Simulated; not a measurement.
# NiTe2 (P-3m1): one cell, many starting occupations, part 2 of 2

Aim: start the open shells of NiTe2 (P-3m1) from different occupation matrices at one fixed cell, and see in which states the SCF ends. Cell and atoms stay fixed.

DFT PBE without U, plane waves, PAW. Earlier steps stand in the parts before.

## 5. Random orbitals: fully mixed, first filling

The COD entry's cell or inner coordinates are ideal or old and differ from later refinements, so a difference from it is no clean test against experiment.

input.yaml

```yaml
crystal:
  lattice:
    - [3.86099755, 0.0, 0.0]
    - [-1.93049878, 3.34372196, 0.0]
    - [0.0, 0.0, 10.59399814]
  atoms:
    - { symbol: Ni, position: [0.0, 0.0, 0.0], spin: 4.0 }
    - { symbol: Te, position: [0.3333333333, 0.6666666667, 0.125] }
    - { symbol: Te, position: [0.6666666667, 0.3333333333, 0.375] }
    - { symbol: Ni, position: [0.0, 0.0, 0.5], spin: -4.0 }
    - { symbol: Te, position: [0.3333333333, 0.6666666667, 0.625] }
    - { symbol: Te, position: [0.6666666667, 0.3333333333, 0.875] }
basis:
  ecutwfc: 420
  ecutrho_ratio: 4
kpoints:
  mp_grid: { grid: [6, 6, 2] }
hamiltonian:
  xc: pbe
  hubbard:
    sites:
      - { site: 0, l: d, u_eff: 0.0, starting_ns: [{ spin: up, occupation_matrix: s0up }, { spin: down, occupation_matrix: s0down }] }
      - { site: 3, l: d, u_eff: 0.0, starting_ns: [{ spin: up, occupation_matrix: s3up }, { spin: down, occupation_matrix: s3down }] }
    occupation_matrices:
      s0up:
        matrix:
          - [0.97, 0.0, 0.0, 0.0, 0.0]
          - [0.0, 0.97, 0.0, 0.0, 0.0]
          - [0.0, 0.0, 0.97, 0.0, 0.0]
          - [0.0, 0.0, 0.0, 0.97, 0.0]
          - [0.0, 0.0, 0.0, 0.0, 0.97]
      s0down:
        matrix:
          - [0.21338, -0.20627, 0.07305, -0.28792, -0.12462]
          - [-0.20627, 0.24002, -0.07793, 0.30712, 0.13293]
          - [0.07305, -0.07793, 0.0476, -0.10877, -0.04708]
          - [-0.28792, 0.30712, -0.10877, 0.44868, 0.18555]
          - [-0.12462, 0.13293, -0.04708, 0.18555, 0.10031]
      s3up:
        matrix:
          - [0.04155, -0.13218, -0.00575, -0.03879, -0.03161]
          - [-0.13218, 0.83073, 0.03525, 0.23793, 0.19387]
          - [-0.00575, 0.03525, 0.02153, 0.01034, 0.00843]
          - [-0.03879, 0.23793, 0.01034, 0.08983, 0.0569]
          - [-0.03161, 0.19387, 0.00843, 0.0569, 0.06636]
      s3down:
        matrix:
          - [0.97, 0.0, 0.0, 0.0, 0.0]
          - [0.0, 0.97, 0.0, 0.0, 0.0]
          - [0.0, 0.0, 0.97, 0.0, 0.0]
          - [0.0, 0.0, 0.0, 0.97, 0.0]
          - [0.0, 0.0, 0.0, 0.0, 0.97]
    ns_hold: { iters: 5 }
scf:
  occupations: { method: gaussian, width: 0.05 }
  lower_state_search: "off"
  max_iter: 150
output:
  forces: true
  stress: true
  eigenvalues: true
  populations: true
  hubbard: { sites: [{ site: 0, l: d }, { site: 3, l: d }] }
  write_density: true
  write_potential: true
  elf: true
  volumetric_format: npy
magnetization:
  spin_polarized: true
```

The typed matrices put 0.97 on the chosen orbitals and 0.02 on the others, and are held for 5 cycles.

Run with:

```
dft run input.yaml --threads 4 --pin off --max-ram 6144MiB --backend cpu --events-out ev --progress --plain --runs-dir out
```

What it wrote, shortened:

```text
Warning: crystal.symmetry: narrowed to the stabiliser of the occupation matrices — unitary ops 12 → 2, anti-unitary 12 → 0; lowered by the specified shells (site 0, l: d), (site 3, l: d); largest admitted image defect 4.4e-16, smallest excluded 5.8e-1 — at a splitting's scale: the group [...]
Warning: RAYON_NUM_THREADS=4 ignored (pool sized by the plan → 4); use --threads N
Ni: projections on atomic orbitals take those of the free atom [Ne] 3s2 3p6 3d8 4s2, of charge +0.00 (hamiltonian.pseudopotentials.projection_atoms); the dataset's partial waves leave at most 1.6e-6 of an orbital's norm unspanned inside its sphere
Te: projections on atomic orbitals take those of the free atom [Kr] 4d10 5s2 5p4, of charge +0.00 (hamiltonian.pseudopotentials.projection_atoms); the dataset's partial waves leave at most 7.8e-6 of an orbital's norm unspanned inside its sphere
[...]
Pseudopotentials: kind: paw
Pseudopotential: Ni, paw, valence charge 18, recommended cutoff 420 eV (normal), Ni.paw
Pseudopotential: Te, paw, valence charge 16, recommended cutoff 420 eV (normal), Te.paw
Functional definition: PBE
[...]
Crystal: 6 atoms, lattice volume = 136.770 Å³
[...]
WARN: hamiltonian.hubbard: on 2 of 4 specified blocks the occupation matrix of this SCF's result fails the test of the specified filling. At site 0 ↓ (sites count from 0 in the list of atoms of the cell that this SCF solves) the least filled combination of the orbitals specified full has [...]
     4     Te     16.0543    -0.0001
     5     Te     16.0543    -0.0001
  spilling = 0.006212 (of n_electrons = 100.000000)
--- Occupation matrices: 2 shells (run DFT+U table (all-electron-ortho-atomic); ε = 2.00e-2, provisional) ---
  Ni0 d_3D: site group D3d (-3m)
  Ni0 d_3D up     Tr n = 4.4308  λ = 0.771 0.771 0.961 0.964 0.964  [2× yz 0.33 Eg(1.00) | 3× z2 0.33 Eg(0.67)]
  Ni0 d_3D dn     Tr n = 4.4310  λ = 0.771 0.771 0.961 0.964 0.964  [2× xz 0.33 Eg(1.00) | 3× z2 0.33 Eg(0.67)]
  specified occupation → Ni0 d_3D up: matrix, ‖Δ‖_F = 0.2822, Tr Δ = +0.4192, displaced = 0.2096, d_λ = 0.2822; orbital distance = 0.0000
  specified occupation → Ni0 d_3D dn: matrix, ‖Δ‖_F = 1.7450, Tr Δ = -3.3810, displaced = 1.7798, d_λ = 1.7042; orbital distance = 0.9588
  Ni3 d_3D: site group D3d (-3m)
  Ni3 d_3D up     Tr n = 4.4308  λ = 0.771 0.771 0.961 0.964 0.964  [2× xz 0.33 Eg(1.00) | 3× z2 0.33 Eg(0.67)]
  Ni3 d_3D dn     Tr n = 4.4310  λ = 0.771 0.771 0.961 0.964 0.964  [2× yz 0.33 Eg(1.00) | 3× z2 0.33 Eg(0.67)]
  specified occupation → Ni3 d_3D up: matrix, ‖Δ‖_F = 1.7893, Tr Δ = -3.3808, displaced = 1.8581, d_λ = 1.7041; orbital distance = 1.0979
  specified occupation → Ni3 d_3D dn: matrix, ‖Δ‖_F = 0.2821, Tr Δ = +0.4190, displaced = 0.2095, d_λ = 0.2821; orbital distance = 0.0000
  Tr n, λ and their labels are of the run-group-symmetrised matrices; stabiliser: 48 of 48 elements of G0×{1,Θ} (closed), max defect 1.9e-4 at τ = 4.2e-3
```

Run time: 43 s. Hardware: 4 threads of Arm Neoverse V1, shared host; peak memory 0.97 GiB.

It ends with no gap, pressure 0.8 GPa, no moment over 0.05 μB in any sphere, largest force component 0.10 eV/Å, 2 symmetry operations imposed. The program reports that the typed filling wasn't kept.

How the shells are filled (orbitals counted by the eigenvalues of the occupation matrices):

```tsv
shell	channel	electrons	over 0.8	0.2 to 0.8	under 0.2
Ni 3d (atom 1)	up	4.43	3	2	0
Ni 3d (atom 1)	down	4.43	3	2	0
```

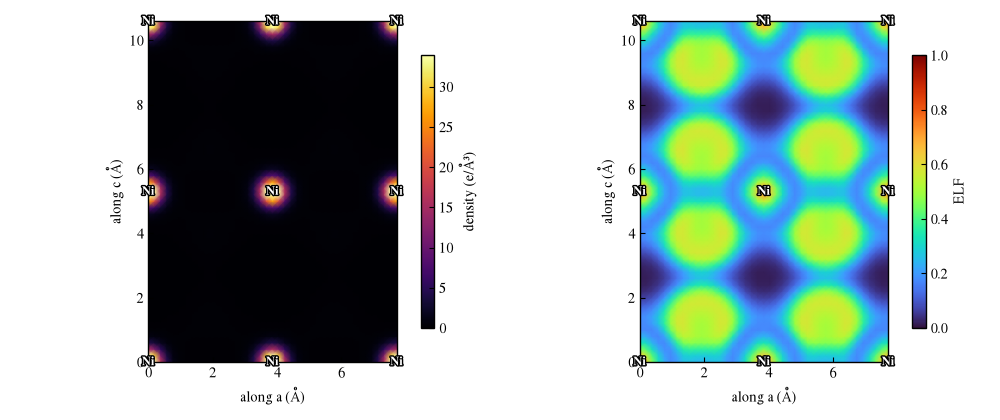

Density (left) and ELF (right) in a lattice plane of the grid's cell (edges 3.86 and 10.59 Å, at 0.000 of the third edge), which holds Ni. Only atoms in the plane are labelled; the density scale stops at 33.90 e/Å³. Both are smooth fields of the valence electrons: close to the nuclei they are not physical.

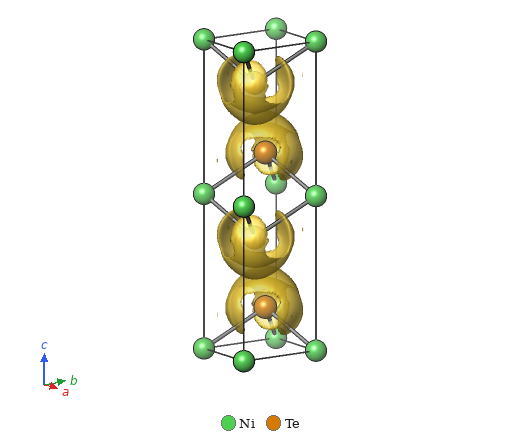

Surface of ELF = 0.58, drawn in one cell.

Outside the cores ELF peaks at 0.67 beside Te, off the lines to its neighbours, 1.3 Å from Te; 0.64 on the Te–Ni line, 1.2 Å from Te.

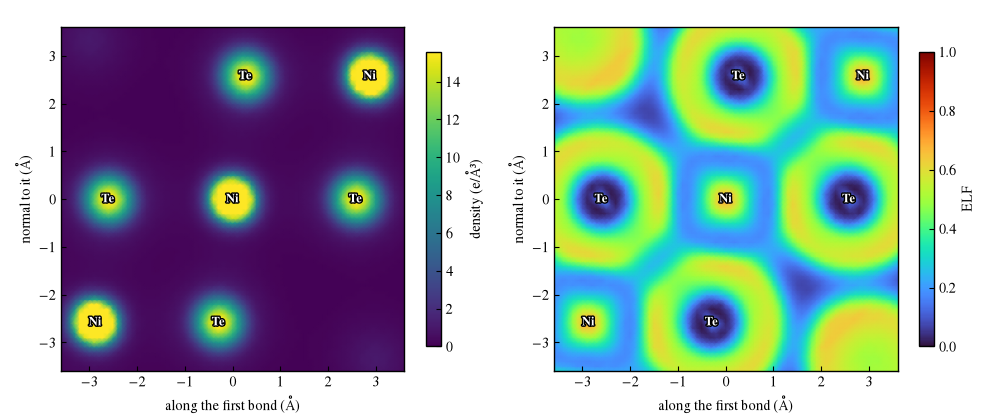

Density and ELF in the plane through atom 1 (Ni) and two of its nearest Te neighbours; the density scale stops at 15.58 e/Å³.

## 6. Random orbitals: drawn by pairs, first filling

input.yaml: that of step 5 with these lines changed.

```diff
@@ -33,14 +33,14 @@
         matrix:
-          - [0.21338, -0.20627, 0.07305, -0.28792, -0.12462]
-          - [-0.20627, 0.24002, -0.07793, 0.30712, 0.13293]
-          - [0.07305, -0.07793, 0.0476, -0.10877, -0.04708]
-          - [-0.28792, 0.30712, -0.10877, 0.44868, 0.18555]
-          - [-0.12462, 0.13293, -0.04708, 0.18555, 0.10031]
+          - [0.97, 0.0, 0.0, 0.0, 0.0]
+          - [0.0, 0.02, 0.0, 0.0, 0.0]
+          - [0.0, 0.0, 0.02, 0.0, 0.0]
+          - [0.0, 0.0, 0.0, 0.02, 0.0]
+          - [0.0, 0.0, 0.0, 0.0, 0.02]
       s3up:
         matrix:
-          - [0.04155, -0.13218, -0.00575, -0.03879, -0.03161]
-          - [-0.13218, 0.83073, 0.03525, 0.23793, 0.19387]
-          - [-0.00575, 0.03525, 0.02153, 0.01034, 0.00843]
-          - [-0.03879, 0.23793, 0.01034, 0.08983, 0.0569]
-          - [-0.03161, 0.19387, 0.00843, 0.0569, 0.06636]
+          - [0.02, 0.0, 0.0, 0.0, 0.0]
+          - [0.0, 0.02, 0.0, 0.0, 0.0]
+          - [0.0, 0.0, 0.25587, 0.0, 0.41042]
+          - [0.0, 0.0, 0.0, 0.02, 0.0]
+          - [0.0, 0.0, 0.41042, 0.0, 0.73413]
       s3down:
@@ -52,3 +52,3 @@
           - [0.0, 0.0, 0.0, 0.0, 0.97]
-    ns_hold: { iters: 5 }
+    ns_hold: { iters: 12 }
 scf:
@@ -63,6 +63,2 @@
   hubbard: { sites: [{ site: 0, l: d }, { site: 3, l: d }] }
-  write_density: true
-  write_potential: true
-  elf: true
-  volumetric_format: npy
 magnetization:
```

The typed matrices put 0.97 on the chosen orbitals and 0.02 on the others, and are held for 12 cycles.

Run with:

```
dft run input.yaml --threads 4 --pin off --max-ram 6144MiB --backend cpu --events-out ev --progress --plain --runs-dir out
```

What it wrote, shortened:

```text
Warning: crystal.symmetry: narrowed to the stabiliser of the occupation matrices — unitary ops 12 → 2, anti-unitary 12 → 0; lowered by the specified shells (site 0, l: d), (site 3, l: d); largest admitted image defect 4.4e-16, smallest excluded 5.4e-1 — at a splitting's scale: the group [...]
Warning: RAYON_NUM_THREADS=4 ignored (pool sized by the plan → 4); use --threads N
Ni: projections on atomic orbitals take those of the free atom [Ne] 3s2 3p6 3d8 4s2, of charge +0.00 (hamiltonian.pseudopotentials.projection_atoms); the dataset's partial waves leave at most 1.6e-6 of an orbital's norm unspanned inside its sphere
Te: projections on atomic orbitals take those of the free atom [Kr] 4d10 5s2 5p4, of charge +0.00 (hamiltonian.pseudopotentials.projection_atoms); the dataset's partial waves leave at most 7.8e-6 of an orbital's norm unspanned inside its sphere
[...]
[... 4 set-up lines as earlier in the session ...]
[...]
Crystal: 6 atoms, lattice volume = 136.770 Å³
[...]
WARN: hamiltonian.hubbard: on 2 of 4 specified blocks the occupation matrix of this SCF's result fails the test of the specified filling. At site 0 ↓ (sites count from 0 in the list of atoms of the cell that this SCF solves) the least filled combination of the orbitals specified full has [...]
     4     Te     16.0543    -0.0003
     5     Te     16.0543    -0.0003
  spilling = 0.006212 (of n_electrons = 100.000000)
--- Occupation matrices: 2 shells (run DFT+U table (all-electron-ortho-atomic); ε = 2.00e-2, provisional) ---
  Ni0 d_3D: site group D3d (-3m)
  Ni0 d_3D up     Tr n = 4.4304  λ = 0.770 0.770 0.961 0.964 0.964  [2× xz 0.33 Eg(1.00) | 3× z2 0.33 Eg(0.67)]
  Ni0 d_3D dn     Tr n = 4.4314  λ = 0.771 0.771 0.961 0.964 0.964  [2× xz 0.33 Eg(1.00) | 3× z2 0.33 Eg(0.67)]
  specified occupation → Ni0 d_3D up: matrix, ‖Δ‖_F = 0.2825, Tr Δ = +0.4196, displaced = 0.2098, d_λ = 0.2825; orbital distance = 0.0000
  specified occupation → Ni0 d_3D dn: matrix, ‖Δ‖_F = 1.7063, Tr Δ = -3.3814, displaced = 1.6998, d_λ = 1.7044; orbital distance = 0.8165
  Ni3 d_3D: site group D3d (-3m)
  Ni3 d_3D up     Tr n = 4.4304  λ = 0.770 0.770 0.961 0.964 0.964  [2× yz 0.33 Eg(1.00) | 3× z2 0.33 Eg(0.67)]
  Ni3 d_3D dn     Tr n = 4.4314  λ = 0.771 0.771 0.961 0.964 0.964  [2× xz 0.33 Eg(1.00) | 3× z2 0.33 Eg(0.67)]
  specified occupation → Ni3 d_3D up: matrix, ‖Δ‖_F = 1.7488, Tr Δ = -3.3804, displaced = 1.7873, d_λ = 1.7039; orbital distance = 0.9732
  specified occupation → Ni3 d_3D dn: matrix, ‖Δ‖_F = 0.2818, Tr Δ = +0.4186, displaced = 0.2093, d_λ = 0.2818; orbital distance = 0.0000
  Tr n, λ and their labels are of the run-group-symmetrised matrices; stabiliser: 48 of 48 elements of G0×{1,Θ} (closed), max defect 9.7e-4 at τ = 4.2e-3
```

Wall time 41 s (4 threads of Arm Neoverse V1, shared host); peak memory 0.97 GiB.

End state: no gap, pressure 0.8 GPa, no moment over 0.05 μB in any sphere, largest force component 0.10 eV/Å, 2 symmetry operations imposed. The program reports that the typed filling wasn't kept.

How the shells are filled (orbitals counted by the eigenvalues of the occupation matrices):

```tsv
shell	channel	electrons	over 0.8	0.2 to 0.8	under 0.2
Ni 3d (atom 1)	up	4.43	3	2	0
Ni 3d (atom 1)	down	4.43	3	2	0
```

## 7. From atoms, default search

input.yaml

```yaml
crystal:
  lattice:
    - [3.86099755, 0.0, 0.0]
    - [-1.93049878, 3.34372196, 0.0]
    - [0.0, 0.0, 10.59399814]
  atoms:
    - { symbol: Ni, position: [0.0, 0.0, 0.0], spin: 4.0 }
    - { symbol: Te, position: [0.3333333333, 0.6666666667, 0.125] }
    - { symbol: Te, position: [0.6666666667, 0.3333333333, 0.375] }
    - { symbol: Ni, position: [0.0, 0.0, 0.5], spin: -4.0 }
    - { symbol: Te, position: [0.3333333333, 0.6666666667, 0.625] }
    - { symbol: Te, position: [0.6666666667, 0.3333333333, 0.875] }
basis:
  ecutwfc: 420
  ecutrho_ratio: 4
kpoints:
  mp_grid: { grid: [6, 6, 2] }
hamiltonian:
  xc: pbe
scf:
  occupations: { method: gaussian, width: 0.05 }
output:
  forces: true
  stress: true
  eigenvalues: true
  populations: true
  hubbard: { sites: [{ site: 0, l: d }, { site: 3, l: d }] }
  write_density: true
  write_potential: true
  elf: true
  volumetric_format: npy
magnetization:
  spin_polarized: true
```

Run with:

```
dft run input.yaml --threads 4 --pin off --max-ram 6144MiB --backend cpu --events-out ev --progress --plain --runs-dir out
```

What it wrote, shortened:

```text
Warning: where an SCF of this run starts from atoms to list the orders of its open shells, Ni (site 0, from 0) starts with 2.00 μB on its 3d shell, in the place of the 4.00 μB that the deck gives it: its open shells can hold no more by Hund's first rule. To start from spheres of the given [...]
Warning: RAYON_NUM_THREADS=4 ignored (pool sized by the plan → 4); use --threads N
[...]
[... 4 set-up lines as earlier in the session ...]
[...]
Crystal: 6 atoms, lattice volume = 136.770 Å³
Basis set: ecut = 420 eV, 2687 PW (Γ), exchange–correlation on 54×54×144 points (8 copies of the dense FFT grid, shifted against one another)
Bands: 65, of which v1, the nominal top of the filled ones, is band 50 counted from 1 (49 counted from 0)
[... 2 set-up lines as earlier in the session ...]
Magnetic group: BNS 164.90 (UNI 1320), of the structure as read, at distance tolerance 5.2e-5 Å
k-points: 14 of 72
[...]
WARN: the starting moments were not kept: the SCF closed with an absolute magnetisation of 8.4e-7 μB, where they sum to 8 μB in size (2 sites). That is at most 0.1 of that sum. Measured as dr2_m measures the in/out step, that magnetisation stands 3.4e-13 eV from none, at or under the [...]
  atom   6  Te    -0.00000000     0.00000000     0.09661824
[...]
--- Stress (GPa, compression-positive) ---
        1.123250       0.000000      -0.000000
        0.000000       1.123250       0.000000
        0.000000       0.000000       0.018681
  P = ⅓ Tr σ = 0.7551 GPa (7.551 kbar)
--- Band table (eV; the first three rows and the last of 28) ---
[...]
--- Löwdin populations: 6 sites ---
  site symbol       q [e]    m [muB]
     0     Ni     17.5806     0.0000
     1     Te     16.0536    -0.0000
     2     Te     16.0536     0.0000
     3     Ni     17.5806    -0.0000
     4     Te     16.0536     0.0000
     5     Te     16.0536    -0.0000
  spilling = 0.006244 (of n_electrons = 100.000000)
--- Occupation matrices: 2 shells (Löwdin-built; ε = 2.00e-2, provisional) ---
  Ni0 d_3D: site group D3d (-3m)
  Ni0 d_3D up     Tr n = 4.4553  λ = 0.782 0.782 0.962 0.965 0.965  [2× xz 0.33 Eg(1.00) | 3× z2 0.33 Eg(0.67)]
  Ni0 d_3D dn     Tr n = 4.4553  λ = 0.782 0.782 0.962 0.965 0.965  [2× xz 0.33 Eg(1.00) | 3× z2 0.33 Eg(0.67)]
  Ni3 d_3D: site group D3d (-3m)
  Ni3 d_3D up     Tr n = 4.4553  λ = 0.782 0.782 0.962 0.965 0.965  [2× xz 0.33 Eg(1.00) | 3× z2 0.33 Eg(0.67)]
  Ni3 d_3D dn     Tr n = 4.4553  λ = 0.782 0.782 0.962 0.965 0.965  [2× xz 0.33 Eg(1.00) | 3× z2 0.33 Eg(0.67)]
  Tr n, λ and their labels are of the run-group-symmetrised matrices; stabiliser: 48 of 48 elements of G0×{1,Θ} (closed), max defect 1.7e-7 at τ = 4.2e-3
```

It took 9.1 s on 4 threads of Arm Neoverse V1, shared host; peak memory 0.73 GiB.

Result: no gap, pressure 0.8 GPa, no moment over 0.05 μB in any sphere, largest force component 0.10 eV/Å, 12 symmetry operations imposed.

The shells' filling, with natural orbitals sorted by occupation:

```tsv
shell	channel	electrons	over 0.8	0.2 to 0.8	under 0.2
Ni 3d (atom 1)	up	4.46	3	2	0
Ni 3d (atom 1)	down	4.46	3	2	0
```

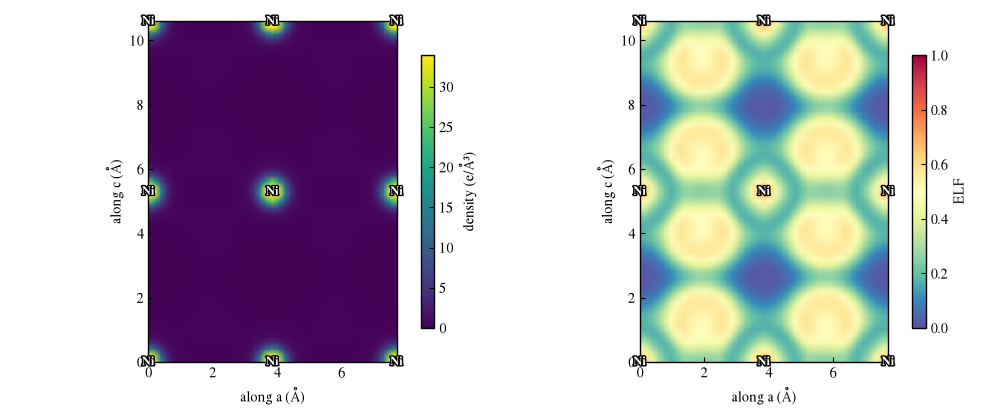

Density (left) and ELF (right) in a lattice plane of the grid's cell (edges 3.86 and 10.59 Å, at 0.000 of the third edge), which holds Ni. Only atoms in the plane are labelled; the density scale stops at 33.90 e/Å³. Both are smooth fields of the valence electrons: close to the nuclei they are not physical.

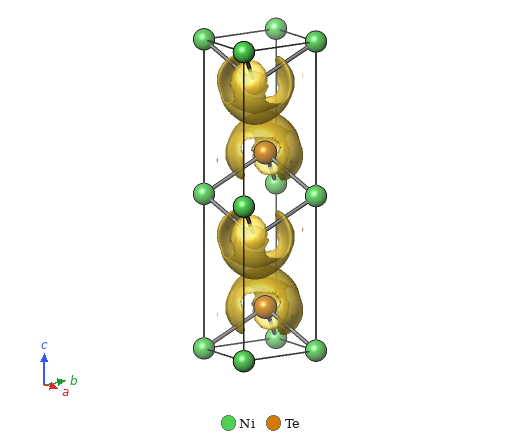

Surface of ELF = 0.58, drawn in one cell.

Outside the cores ELF peaks at 0.67 beside Te, off the lines to its neighbours, 1.3 Å from Te; 0.64 on the Te–Ni line, 1.2 Å from Te.

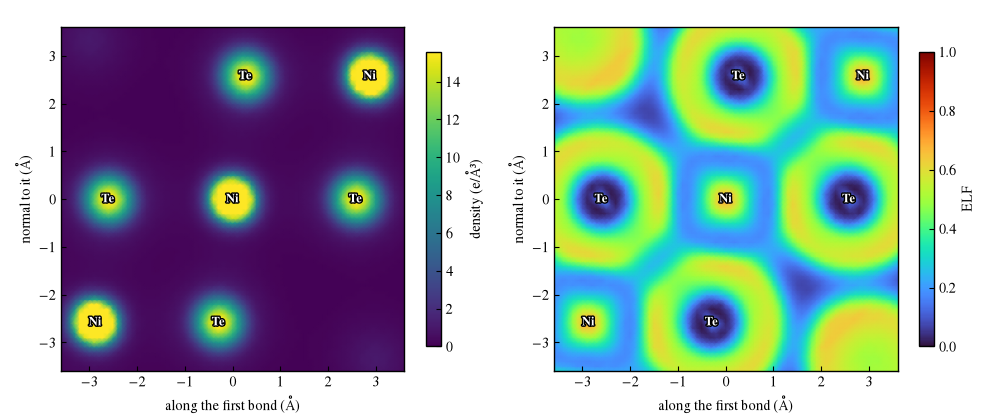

Density and ELF in the plane through atom 1 (Ni) and two of its nearest Te neighbours; the density scale stops at 15.58 e/Å³.

## 8. All runs side by side

The summary covers parts 1 to 2.

Energies count from the lowest free state and have the smearing extrapolated to zero.

| start | energy (meV/atom) | gap (eV) | pressure (GPa) | largest moment (μB) | SCF cycles | time |
| --- | --- | --- | --- | --- | --- | --- |
| random orbitals: drawn by pairs, first filling | 0.0 | metal | 0.8 | 0.00 | 38 | 41 s |
| random orbitals: fully mixed, first filling | 0.0 | metal | 0.8 | 0.00 | 33 | 43 s |
| from atoms, symmetry kept, no search | 0.0 | metal | 0.8 | 0.00 | 19 | 4.9 s |
| random orbitals: single harmonics, first filling | 0.0 | metal | 0.8 | 0.00 | 48 | 26 s |
| natural orbitals of the symmetric run, filled by rank | 0.0 | metal | 0.8 | 0.00 | 26 | 12 s |
| from atoms, default search | 0.0 | metal | 0.8 | 0.00 | 14 | 9.1 s |

The 6 free runs end within about 1 meV/atom of each other. The run with the program's default settings reaches the lowest one found. The lowest state found need not be the ground state, and the geometry wasn't relaxed for any of them.
